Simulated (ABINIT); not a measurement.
Run report: SnSeS, berry calculation

- system: SnSeS (3 atoms in the cell)
- method: Kohn-Sham DFT of a periodic cell, LDA-PZ, PseudoDojo NC SR LDA v0.4.1 standard, no spin polarisation (ABINIT 10.8.3)

The structure derives from a Materials Project entry. The geometry was changed: volume scaled by 0.96.

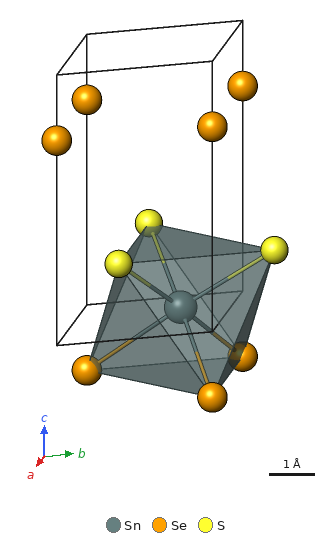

Figure 1. The input geometry (polyhedral view of the cell of the calculation, seen slightly off an axis; polyhedra are completed across the faces of the cell). An atom can appear more than once, as a periodic image.

**Input**
```
pp_dirpath "./"
pseudos "Sn.upf, Se.upf, S.upf"

acell 3*1.0 Angstrom
rprim
     3.7093829301     0.0000000000     0.0000000000
    -1.8546914651     3.2124198498     0.0000000000
     0.0000000000     0.0000000000     6.2780141284
ntypat 3
znucl 50 34 16
natom 3
typat 1 2 3
chkprim 0
chksymtnons 0
tolsym 1.0e-6
xred
            1/3            2/3   0.0076460600
            0.0            0.0   0.7577104000
            2/3            1/3   0.2346445400

ecut 40.0

kptopt 3
ngkpt 6 6 3
nshiftk 1
shiftk 0.0 0.0 0.0
istwfk *1

ixc 2

nband 18
occopt 1

nstep 80
diemac 6.0
tolvrs 1.0e-13

iomode 3
prteig 0
prtebands 0
prtwf 0
prtden 0

berryopt -1
rfdir 1 1 1
```

Hardware: 1 thread of AMD EPYC (Zen 5), 32 GiB of memory available, shared host.

Launch command:
```bash
abinit run.abi > log 2>&1
```

**What the program printed**
```
.Version 10.8.3 of ABINIT
 Symmetries : space group P3 m 1 (#156); Bravais hP (primitive hexag.)
================================================================================
 Values of the parameters that define the memory need of the present run
     intxc =       0    ionmov =       0      iscf =       7    lmnmax =       6
     lnmax =       6     mgfft =      72  mpssoang =       3    mqgrid =    3378
     natom =       3  nloc_mem =       1    nspden =       1   nspinor =       1
    nsppol =       1      nsym =       6    n1xccc =    2501    ntypat =       3
    occopt =       1   xclevel =       1
       mpw =        6129          nfft =      115200          nkpt =         108
================================================================================
================================================================================

--------------------------------------------------------------------------------
------------- Echo of variables that govern the present computation ------------
--------------------------------------------------------------------------------
 -outvars: echo values of preprocessed input variables --------
            acell      1.8897261259E+00  1.8897261259E+00  1.8897261259E+00 Bohr
              amu      1.18710000E+02  7.89600000E+01  3.20660000E+01
         berryopt          -1
          chkprim           0
      chksymtnons           0
           diemac      6.00000000E+00
             ecut      4.00000000E+01 Hartree
                       outvar_i_n : Printing only first  50 k-points.
              ixc           2
                       outvar_i_n : Printing only first  50 k-points.
           kptopt           3
         kptrlatt        6    0    0      0    6    0      0    0    3
          kptrlen      3.55911820E+01
            natom           3
            nband          18
            ngfft          40      40      72
             nkpt         108
            nstep          80
             nsym           6
           ntypat           3
           prtden           0
        prtebands           0
           prteig           0
            prtwf           0
            rprim      3.7093829301E+00  0.0000000000E+00  0.0000000000E+00
                      -1.8546914651E+00  3.2124198498E+00  0.0000000000E+00
                       0.0000000000E+00  0.0000000000E+00  6.2780141284E+00
          spgroup         156
           tolsym      1.00000000E-06
           tolvrs      1.00000000E-13
            typat      1  2  3
                       outvars : Printing only first  50 k-points.
           xangst     -3.3333363288E-11  2.1416132332E+00  4.8002072707E-02
                       0.0000000000E+00  0.0000000000E+00  4.7569165964E+00
                       1.8546914650E+00  1.0708066166E+00  1.4731017373E+00
            xcart     -6.2990927469E-11  4.0470624784E+00  9.0710770891E-02
                       0.0000000000E+00  0.0000000000E+00  8.9892695710E+00
                       3.5048589170E+00  2.0235312392E+00  2.7837588390E+00
             xred      3.3333333333E-01  6.6666666667E-01  7.6460600000E-03
                       0.0000000000E+00  0.0000000000E+00  7.5771040000E-01
                       6.6666666667E-01  3.3333333333E-01  2.3464454000E-01
            znucl       50.00000   34.00000   16.00000

================================================================================

 chkinp: Checking input parameters for consistency.

================================================================================
== DATASET  1 ==================================================================

--- !DatasetInfo
iteration_state: {dtset: 1, }
dimensions: {natom: 3, nkpt: 108, mband: 18, nsppol: 1, nspinor: 1, nspden: 1, mpw: 6129, }
cutoff_energies: {ecut:  40.0, pawecutdg:  -1.0, }
electrons: {nelect:   3.60000000E+01, charge:   0.00000000E+00, occopt:   1.00000000E+00, tsmear:   1.00000000E-02, }
meta: {optdriver: 0, ionmov: 0, optcell: 0, iscf: 7, paral_kgb: 0, }
...

 Exchange-correlation functional for the present dataset will be:
  LDA: Perdew-Zunger-Ceperley-Alder - ixc=2
  J.P.Perdew and A.Zunger, PRB 23, 5048 (1981)

 Real(R)+Recip(G) space primitive vectors, cartesian coordinates (Bohr,Bohr^-1):
 R(1)=  7.0097178  0.0000000  0.0000000  G(1)=  0.1426591  0.0823643  0.0000000
 R(2)= -3.5048589  6.0705937  0.0000000  G(2)=  0.0000000  0.1647285  0.0000000
 R(3)=  0.0000000  0.0000000 11.8637273  G(3)=  0.0000000  0.0000000  0.0842905
 Unit cell volume ucvol=  5.0483896E+02 bohr^3
 Angles (23,13,12)=  9.00000000E+01  9.00000000E+01  1.20000000E+02 degrees

 getcut: wavevector=  0.0000  0.0000  0.0000  ngfft=  40  40  72
         ecut(hartree)=     40.000   => boxcut(ratio)=   2.00431

--- Pseudopotential description ------------------------------------------------
- pspini: atom type   1  psp file is ./Sn.upf
  50.00000  14.00000  180309                  znucl, zion, pspdat
12 -1012 2 -1 1608                            pspcod,pspxc,lmax,lloc,mmax
     nproj     2     2     2

- pspini: atom type   2  psp file is ./Se.upf
  34.00000  16.00000  180309                  znucl, zion, pspdat
12 -1012 2 -1 1198                            pspcod,pspxc,lmax,lloc,mmax
     nproj     2     2     2

- pspini: atom type   3  psp file is ./S.upf
  16.00000   6.00000  180309                  znucl, zion, pspdat
12 -1012 2 -1 1132                            pspcod,pspxc,lmax,lloc,mmax
     nproj     2     2     2

   2.50215551E+03                                ecore*ucvol(ha*bohr**3)
--------------------------------------------------------------------------------

  initberry: for direction 1, nkstr =   6, nstr =     18
  initberry: for direction 2, nkstr =   6, nstr =     18
  initberry: for direction 3, nkstr =   3, nstr =     36

================================================================================

--- !BeginCycle
iteration_state: {dtset: 1, }
solver: {iscf: 7, nstep: 80, nline: 4, wfoptalg: 0, }
tolerances: {tolvrs: 1.00E-13, }
...

     iter   Etot(hartree)      deltaE(h)  residm     vres2
 ETOT  1  -206.87873354755    -2.069E+02 1.291E+00 7.650E+02
 ETOT  2  -210.68372669492    -3.805E+00 5.696E-02 1.680E+03
 ETOT  3  -210.82302615586    -1.393E-01 3.986E-02 1.172E+02
 ETOT  4  -210.83282592654    -9.800E-03 1.222E-03 7.434E+01
 ETOT  5  -210.83840381586    -5.578E-03 9.271E-05 7.714E+00
 ETOT  6  -210.83933984073    -9.360E-04 3.546E-05 1.675E-01
 ETOT  7  -210.83936210651    -2.227E-05 2.127E-06 2.192E-03
 ETOT  8  -210.83936260824    -5.017E-07 2.856E-07 2.755E-03
 ETOT  9  -210.83936284736    -2.391E-07 5.167E-08 5.189E-06
 ETOT 10  -210.83936285598    -8.624E-09 1.538E-08 4.305E-06
 ETOT 11  -210.83936285750    -1.518E-09 1.607E-09 2.182E-07
 ETOT 12  -210.83936285774    -2.377E-10 6.323E-10 9.016E-08
 ETOT 13  -210.83936285779    -5.187E-11 6.605E-11 2.790E-08
 ETOT 14  -210.83936285780    -6.196E-12 2.694E-11 1.462E-10
 ETOT 15  -210.83936285780    -8.811E-13 2.867E-12 7.122E-10
 ETOT 16  -210.83936285779     5.883E-12 1.129E-12 4.587E-11
 ETOT 17  -210.83936285779    -8.811E-13 1.252E-13 6.441E-11
 ETOT 18  -210.83936285780    -1.191E-11 4.694E-14 2.992E-12
 ETOT 19  -210.83936285780     6.310E-12 5.751E-15 3.491E-12
 ETOT 20  -210.83936285780     2.501E-12 2.013E-15 2.601E-13
 ETOT 21  -210.83936285780    -5.372E-12 2.742E-16 1.713E-13
 ETOT 22  -210.83936285779     6.850E-12 8.589E-17 2.899E-15

 At SCF step   22       vres2   =  2.90E-15 < tolvrs=  1.00E-13 =>converged.

 Computing the polarization (Berry phase) for reciprocal vector:
  0.16667  0.00000  0.00000 (in reduced coordinates)
  0.02378  0.01373  0.00000 (in cartesian coordinates - atomic units)
 Number of strings:    18
 Number of k points in string:    6

 Summary of the results
 Electronic Berry phase    -6.663256401E-01
            Ionic phase     6.666666667E-01
            Total phase     3.410265722E-04
    Remapping in [-1,1]     3.410265722E-04

           Polarization     4.100780534E-06 (a.u. of charge)/bohr^2
           Polarization     2.346251999E-04 C/m^2

 Computing the polarization (Berry phase) for reciprocal vector:
  0.00000  0.16667  0.00000 (in reduced coordinates)
  0.00000  0.02745  0.00000 (in cartesian coordinates - atomic units)
 Number of strings:    18
 Number of k points in string:    6

 Summary of the results
 Electronic Berry phase     6.663256396E-01
            Ionic phase    -6.666666667E-01
            Total phase    -3.410270293E-04
    Remapping in [-1,1]    -3.410270293E-04

           Polarization    -4.100786031E-06 (a.u. of charge)/bohr^2
           Polarization    -2.346255144E-04 C/m^2

 Computing the polarization (Berry phase) for reciprocal vector:
  0.00000  0.00000  0.33333 (in reduced coordinates)
  0.00000  0.00000  0.02810 (in cartesian coordinates - atomic units)
 Number of strings:    36
 Number of k points in string:    3

 Summary of the results
 Electronic Berry phase     3.488157148E-01
            Ionic phase    -3.617215200E-01
            Total phase    -1.290580521E-02
    Remapping in [-1,1]    -1.290580521E-02

           Polarization    -3.032867249E-04 (a.u. of charge)/bohr^2
           Polarization    -1.735247909E-02 C/m^2

 Polarization in cartesian coordinates (a.u.):
 (the sum of the electronic and ionic Berry phase has been folded into [-1, 1])
     Electronic berry phase:       -0.138779545E-01   0.801244077E-02   0.819717747E-02
     Ionic:                         0.138850573E-01  -0.801654156E-02  -0.850046420E-02
     Total:                         0.710276341E-05  -0.410078603E-05  -0.303286725E-03

 Polarization in cartesian coordinates (C/m^2):
 (the sum of the electronic and ionic Berry phase has been folded into [-1, 1])
     Electronic berry phase:       -0.794023925E+00   0.458429926E+00   0.468999594E+00
     Ionic:                         0.794430308E+00  -0.458664552E+00  -0.486352073E+00
     Total:                         0.406382949E-03  -0.234625514E-03  -0.173524791E-01

 Cartesian components of stress tensor (hartree/bohr^3)
  sigma(1 1)= -1.72219340E-05  sigma(3 2)=  0.00000000E+00
  sigma(2 2)= -1.72219338E-05  sigma(3 1)=  0.00000000E+00
  sigma(3 3)= -2.78657060E-05  sigma(2 1)=  1.52539687E-13

--- !ResultsGS
iteration_state: {dtset: 1, }
comment   : Summary of ground state results
lattice_vectors:
- [  7.0097178,   0.0000000,   0.0000000, ]
- [ -3.5048589,   6.0705937,   0.0000000, ]
- [  0.0000000,   0.0000000,  11.8637273, ]
lattice_lengths: [   7.00972,    7.00972,   11.86373, ]
lattice_angles: [ 90.000,  90.000, 120.000, ] # degrees, (23, 13, 12)
lattice_volume:   5.0483896E+02
convergence: {deltae:  6.850E-12, res2:  2.899E-15, residm:  8.589E-17, diffor: null, }
etotal    :  -2.10839363E+02
entropy   :   0.00000000E+00
fermie    :   1.19929113E-01
cartesian_stress_tensor: # hartree/bohr^3
- [ -1.72219340E-05,   1.52539687E-13,   0.00000000E+00, ]
- [  1.52539687E-13,  -1.72219338E-05,   0.00000000E+00, ]
- [  0.00000000E+00,   0.00000000E+00,  -2.78657060E-05, ]
pressure_GPa:   6.1107E-01
xred      :
- [  3.3333E-01,   6.6667E-01,   7.6461E-03, Sn]
- [  0.0000E+00,   0.0000E+00,   7.5771E-01, Se]
- [  6.6667E-01,   3.3333E-01,   2.3464E-01,  S]
cartesian_forces: # hartree/bohr
- [ -0.00000000E+00,  -0.00000000E+00,   1.25780144E-04, ]
- [ -0.00000000E+00,  -0.00000000E+00,  -6.50869950E-03, ]
- [ -0.00000000E+00,  -0.00000000E+00,   6.38291935E-03, ]
force_length_stats: {min:   1.25780144E-04, max:   6.50869950E-03, mean:   4.33913300E-03, }
...

 Integrated electronic density in atomic spheres:
 ------------------------------------------------
 Atom  Sphere_radius  Integrated_density
    1        2.00000         10.49874470
    2        2.00000         13.27614937
    3        2.00000          3.86111316
================================================================================

 ----iterations are completed or convergence reached----

 Mean square residual over all n,k,spin=   21.809E-20; max=  85.888E-18
 reduced coordinates (array xred) for    3 atoms
       0.333333333333      0.666666666667      0.007646060000
       0.000000000000      0.000000000000      0.757710400000
       0.666666666667      0.333333333333      0.234644540000
 rms dE/dt=  3.6054E-02; max dE/dt=  7.7218E-02; dE/dt below (all hartree)
    1       0.000000000000      0.000000000000     -0.001491446898
    2       0.000000000000      0.000000000000      0.077218210459
    3       0.000000000000      0.000000000000     -0.075724440269

 cartesian coordinates (angstrom) at end:
    1     -0.00000000003333     2.14161323320000     0.04800207270659
    2      0.00000000000000     0.00000000000000     4.75691659643562
    3      1.85469146503333     1.07080661660000     1.47310173727192

 cartesian forces (hartree/bohr) at end:
    1     -0.00000000000000    -0.00000000000000     0.00012578014386
    2     -0.00000000000000    -0.00000000000000    -0.00650869949749
    3     -0.00000000000000    -0.00000000000000     0.00638291935364
 frms,max,avg= 3.0390176E-03 6.5086995E-03   0.000E+00  0.000E+00 -6.528E-08 h/b

 cartesian forces (eV/Angstrom) at end:
    1     -0.00000000000000    -0.00000000000000     0.00646787504906
    2     -0.00000000000000    -0.00000000000000    -0.33469078497026
    3     -0.00000000000000    -0.00000000000000     0.32822290992121
 frms,max,avg= 1.5627257E-01 3.3469078E-01   0.000E+00  0.000E+00 -3.357E-06 e/A
 length scales=  1.889726125908  1.889726125908  1.889726125908 bohr
              =  1.000000000000  1.000000000000  1.000000000000 angstroms
 Fermi (or HOMO) energy (hartree) =   0.11993   Average Vxc (hartree)=  -0.37054
 Eigenvalues (hartree) for nkpt= 108  k points:
 kpt#   1, nband= 18, wtk=  0.00926, kpt=  0.0000  0.0000  0.0000 (reduced coord)
  -1.59936   -1.59936   -1.59812   -1.59812   -1.59765   -0.65463   -0.65463   -0.65284
  -0.65209   -0.65209   -0.39520   -0.32583   -0.09512    0.08466    0.08466    0.10899
   0.11851    0.11851
 prteigrs : prtvol=0 or 1, do not print more k-points.

--- !EnergyTerms
iteration_state     : {dtset: 1, }
comment             : Components of total free energy in Hartree
kinetic             :  1.29291651684569E+02
hartree             :  7.09939884484005E+01
xc                  : -4.87611912362444E+01
Ewald energy        : -1.04991164545518E+02
psp_core            :  4.95634394436644E+00
local_psp           : -1.90531872743616E+02
non_local_psp       : -7.17971184097517E+01
total_energy        : -2.10839362857794E+02
total_energy_eV     : -5.73723133857998E+03
band_energy         : -2.36316157386892E+01
...

 Cartesian components of stress tensor (hartree/bohr^3)
  sigma(1 1)= -1.72219340E-05  sigma(3 2)=  0.00000000E+00
  sigma(2 2)= -1.72219338E-05  sigma(3 1)=  0.00000000E+00
  sigma(3 3)= -2.78657060E-05  sigma(2 1)=  1.52539687E-13

-Cartesian components of stress tensor (GPa)         [Pressure=  6.1107E-01 GPa]
- sigma(1 1)= -5.06686791E-01  sigma(3 2)=  0.00000000E+00
- sigma(2 2)= -5.06686786E-01  sigma(3 1)=  0.00000000E+00
- sigma(3 3)= -8.19837375E-01  sigma(2 1)=  4.48787253E-09

== END DATASET(S) ==============================================================
================================================================================

 -outvars: echo values of variables after computation  --------
            acell      1.8897261259E+00  1.8897261259E+00  1.8897261259E+00 Bohr
           etotal     -2.1083936286E+02
            fcart     -0.0000000000E+00 -0.0000000000E+00  1.2578014386E-04
                      -0.0000000000E+00 -0.0000000000E+00 -6.5086994975E-03
                      -0.0000000000E+00 -0.0000000000E+00  6.3829193536E-03
            rprim      3.7093829301E+00  0.0000000000E+00  0.0000000000E+00
                      -1.8546914651E+00  3.2124198498E+00  0.0000000000E+00
                       0.0000000000E+00  0.0000000000E+00  6.2780141284E+00
           strten     -1.7221933990E-05 -1.7221933801E-05 -2.7865705979E-05
                       0.0000000000E+00  0.0000000000E+00  1.5253968684E-13
           xangst     -3.3333363288E-11  2.1416132332E+00  4.8002072707E-02
                       0.0000000000E+00  0.0000000000E+00  4.7569165964E+00
                       1.8546914650E+00  1.0708066166E+00  1.4731017373E+00
             xred      3.3333333333E-01  6.6666666667E-01  7.6460600000E-03
                       0.0000000000E+00  0.0000000000E+00  7.5771040000E-01
                       6.6666666667E-01  3.3333333333E-01  2.3464454000E-01
 Calculation completed.
```

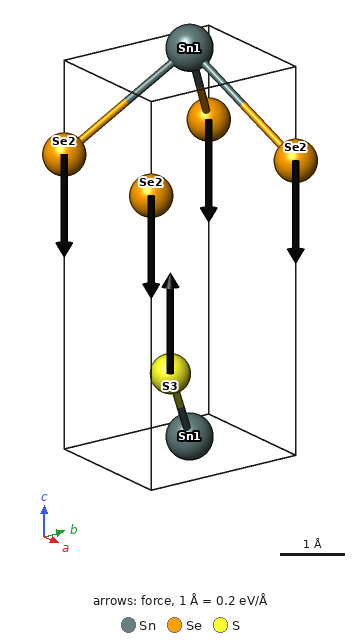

Figure 2. Forces on the atoms as black arrows (ball-and-stick view of the cell of the calculation, seen slightly off an axis; atoms are numbered from 1 in the order of the input); the smallest are left out. The largest act on Se2 (0.33 eV/Å); S3 (0.33 eV/Å). The geometry is not a stationary point of this energy.

**Key numbers**

```json
{"quantity": "outcome", "value": "converged"}
{"quantity": "space group (tolerance 0.01 Å)", "value": "P3m1 (156)"}
{"quantity": "electrons treated", "value": "36"}
{"quantity": "free energy", "value": "−5737.2313 eV"}
{"quantity": "Fermi energy", "value": "3.263 eV"}
{"quantity": "pressure", "value": "0.61 GPa"}
{"quantity": "largest force (length of the vector)", "value": "0.335 eV/Å"}
{"quantity": "wall time", "value": "7.9 min"}
{"quantity": "peak memory", "value": "0.29 GiB"}
```
